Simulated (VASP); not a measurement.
# A VASP study of ZrS2 (r2SCAN): structure first, properties next, part 5 of 5

How well does r2SCAN reproduce what experiment finds for ZrS2? The cell is relaxed first, and properties follow on it. The start is a computed cell from the Materials Project.

VASP 6.6.1; r2SCAN; plane waves and PAW (Zr_sv, S).

So far. Step 12 (Volume scan with r2SCAN (run 6)): The pressure falls from -1.80 to -3.41 GPa. Step 12 (Volume scan with r2SCAN (run 6)): The run ends at a pressure of -3.41 GPa, with forces up to 0.44 eV/Å.

## (13) Volume scan with r2SCAN (run 7)

A prediction first. A parabola through the 6 pressures of evenly scaled cells so far, P = -0.02 -94.0 t +194 t² GPa with t = ln(V/V₁) and V₁ the volume at scale 1, gives -4.84 GPa at t = +0.0583.

INCAR reads:

```
SYSTEM = ZrS2
PREC = Accurate
ENCUT = 400
EDIFF = 1E-06
NELM = 100
ISMEAR = 0
SIGMA = 0.05
LREAL = .FALSE.
ALGO = Normal
METAGGA = R2SCAN
LASPH = .TRUE.
NBANDS = 18
LORBIT = 11
LWAVE = .FALSE.
LCHARG = .FALSE.
KPAR = 2
ISIF = 2
```

POSCAR reads:

```
ZrS2
1.0
    3.7655258152      0.0000000000      0.0000000000
   -1.8827629076      3.2610410146      0.0000000000
    0.0000000000      0.0000000000      6.1793778928
Zr S
1 2
Direct
    0.0000000000      0.0000000000      0.0000000000
    0.6666666700      0.3333333300      0.7632653342
    0.3333333300      0.6666666700      0.2367346658
```

KPOINTS reads:

```
Automatic mesh
0
Gamma
6 6 3
0 0 0
```

PAW data sets: Zr_sv and S (PBE family, release 64).

Started as:

```
mpirun -np 2 vasp_std
```

Output:

```text
[... set-up lines as in an earlier step ...]
 entering main loop
       N       E                     dE             d eps       ncg     rms          rms(c)
DAV:   1     0.115178611728E+03    0.11518E+03   -0.10429E+04   620   0.102E+03
DAV:   2    -0.453293265244E+02   -0.16051E+03   -0.15808E+03   786   0.262E+02
DAV:   3    -0.542987936189E+02   -0.89695E+01   -0.89323E+01  1068   0.560E+01
DAV:   4    -0.544606854977E+02   -0.16189E+00   -0.16157E+00   900   0.724E+00
[...]
DAV:  12    -0.440894109395E+02   -0.48116E-04   -0.12615E-04   674   0.797E-02    0.354E-02
DAV:  13    -0.440894158127E+02   -0.48732E-05   -0.20330E-05   818   0.276E-02    0.207E-02
DAV:  14    -0.440894167266E+02   -0.91390E-06   -0.47297E-06   728   0.141E-02
   1 F= -.44089417E+02 E0= -.44089417E+02  d E =-.852762E-29
```

Wall time 51 s (2 MPI ranks of AMD EPYC 7R43, shared host); peak memory 0.29 GiB; 99 s of CPU time.

OUTCAR, selected parts (step 13):

```text
  Total       -2.4769020     -2.4769020     -1.9638681      0.0000000      0.0000000     -0.0000000
  in kB      -52.2989246    -52.2989246    -41.4663928      0.0000000      0.0000000     -0.0000000
  external PRESSURE =     -48.6880807 kB  Pullay stress =       0.0000000 kB

 POSITION                                       TOTAL-FORCE (eV/Angst)
 -----------------------------------------------------------------------------------
      0.00000      0.00000      0.00000        -0.000000      0.000000      0.000000
      1.88276      1.08701      4.71650         0.000000     -0.000000      0.639775
     -0.00000      2.17403      1.46287         0.000000      0.000000     -0.639775
 -----------------------------------------------------------------------------------
    total drift:                                0.000000      0.000000      0.000000

  FREE ENERGIE OF THE ION-ELECTRON SYSTEM (eV)
  ---------------------------------------------------
  free  energy   TOTEN  =       -44.0894167266 eV

  energy  without entropy=      -44.0894167266  energy(sigma->0) =      -44.08941673

[... 1 part as in an earlier step ...]

[... 2 further parts left out ...]
[key lines of the parts left out:]
E-fermi :   3.6401
```

The pressure falls from -3.41 to -4.87 GPa. The parabola predicted -4.84 GPa, +0.03 GPa off.

## (14) Side by side

Times are for 2 MPI ranks of AMD EPYC 7R43, shared host. Results by setting:

```
no.  volume scale  energy above the lowest point (meV/atom)  pressure (GPa)  gap on the k-mesh (eV)  time  memory (GiB)
  1          0.94                                     28.51           6.540                   1.415  39 s          0.25
  2          0.96                                     12.38           4.132                   1.428  44 s          0.25
  3          0.98                                       3.1           1.953                   1.438  43 s          0.25
  4             1                                         0        -0.01907                   1.447  41 s          0.25
  5          1.02                                       2.5          -1.801                   1.454  39 s          0.25
  6          1.04                                     10.05          -3.413                   1.460  40 s          0.26
  7          1.06                                     22.18          -4.869                   1.461  51 s          0.29
```

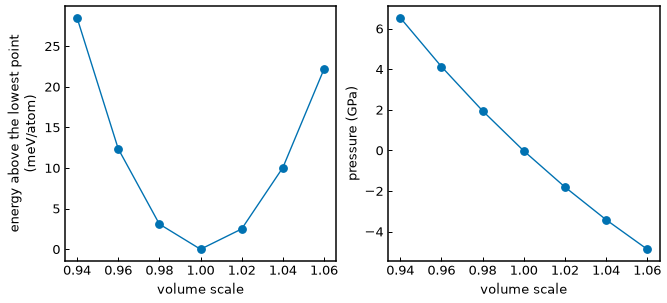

The series as plots.

## (15) Fit for r2SCAN

This step: Birch-Murnaghan fit, r2SCAN; plane waves and PAW (VASP 6.6.1).

This step runs nothing: it gathers the runs above.

This step gave:

| Property | Result |
| --- | --- |
| pressure derivative of the bulk modulus | 4.040 |
| r.m.s. error of the fit | 2.70e-6 eV/atom |
| minimum inside the sampled range | yes |
| bulk modulus | 93.49 GPa |
| equilibrium volume of the fit | 23.88 Å³/atom |

Table of energy above the fitted minimum by volume:

```
volume (Å³/atom)  energy above the fitted minimum (eV/atom)
           22.43                                     0.0285
           22.91                                     0.0124
           23.38                                    0.00310
           23.86                                    -7.5e-7
           24.34                                    0.00250
           24.82                                     0.0101
           25.29                                     0.0222
```

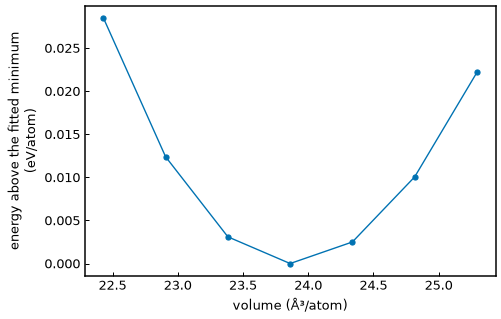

Energy above the fitted minimum, plotted against volume.

The fitted volume lies +0.07 % from the relaxed one. The atoms bear forces along the scan, since they were held; freeing them would lower the modulus.

## (16) Summary of results

* relaxed volume: 23.86 Å³/atom
* relaxed conventional cell a, b, c: 3.693, 3.693, 6.061 Å; angles 90.0, 90.0, 120.0°
* space group after relaxing, within 0.02 Å: P-3m1 (No. 164)
* band gap: 1.35 eV, indirect (least direct gap of that run 1.97 eV)
* gap among the points of the DOS mesh alone, an upper bound: 1.39 eV
* highest zone-centre mode: 327 cm⁻¹
* bulk modulus from the fit: 93.5 GPa
* volume from the fit: 23.9 Å³/atom

What this shows: With r2SCAN, ZrS2 relaxes to 23.86 Å³/atom in space group P-3m1 (held by the symmetry of the run), has an indirect gap of 1.35 eV and has a bulk modulus of 93.5 GPa at fixed shape and positions, an upper bound. Bands along the symmetry lines (r2SCAN): The path shows an indirect gap of 1.35 eV (valence top between K and Γ, conduction bottom at L). The least direct gap is 1.97 eV. Zone-centre phonons (r2SCAN): The highest mode in this list at Γ, 326.8 cm⁻¹, has its largest share on S (59 % of the kinetic energy). Semilocal functionals usually underestimate gaps. Spin-orbit coupling is left out; it would split some degenerate bands. Modes at Γ alone can't show that the crystal is stable at other wave vectors, and the LO-TO splitting is not included. The bonds form layers, and without a dispersion term the spacing between them, and what depends on it, is unreliable. No search among competing phases was made, and a listed structure need not be the one stable at ambient conditions. All values are for a static lattice at zero temperature.

Computed beside measured:

```
                           quantity  measured           r2SCAN
             lattice constant a (Å)     3.663   3.693 (+0.8 %)
             lattice constant c (Å)     5.821   6.061 (+4.1 %)
          band gap (least gap) (eV)      1.68  1.35 (-0.33 eV)
     Raman mode, Eg in-plane (cm⁻¹)     248.8     254 (+2.0 %)
Raman mode, A1g out-of-plane (cm⁻¹)     332.7     317 (-4.8 %)
```

Measured values from arxiv:2212.01429 (2022), arxiv:2210.12074 (2022) and pmc:11193816 (2024).

How well it matches: The lattice constant a is off by +0.8 %: fair agreement. The lattice constant c is off by +4.1 %: a clear miss. The band gap is off by -0.33 eV: fair agreement. Local and semilocal functionals usually give gaps below the measured ones. Zero-point and thermal motion shift the measured gap. The Raman mode is off by +2.0 %: good agreement. The Raman mode is off by -4.8 %: fair agreement. The grades are ours: good and fair within 0.7 and 1.5 % for the lattice constant a, 0.8 and 2 % for the lattice constant c and 3 and 7 % for the Raman mode. Zero-point motion and thermal expansion are not in the computed lattice constants and Raman mode. As a rule both would widen the computed cell, so the excess over experiment is if anything larger than shown.

[Lines on the potential files, build, host, timing and source positions are cut from VASP's logs without a mark.]

[Logs are printed without paths, hosts, clocks, repeated set-up lines and the standing remarks that a program may print on its own settings, such as how far it seeks lower states.]

[Hosts, paths, dates, database ids (printed as entryN), source tags and the programs' standing remarks are cut or masked in the printed files.]

[A measured line is paired with the nearest computed mode of its activity, which favours agreement.]

[In band tables of VASP the shares of atoms and orbitals are scaled to a sum of 1 inside the atoms' spheres.]
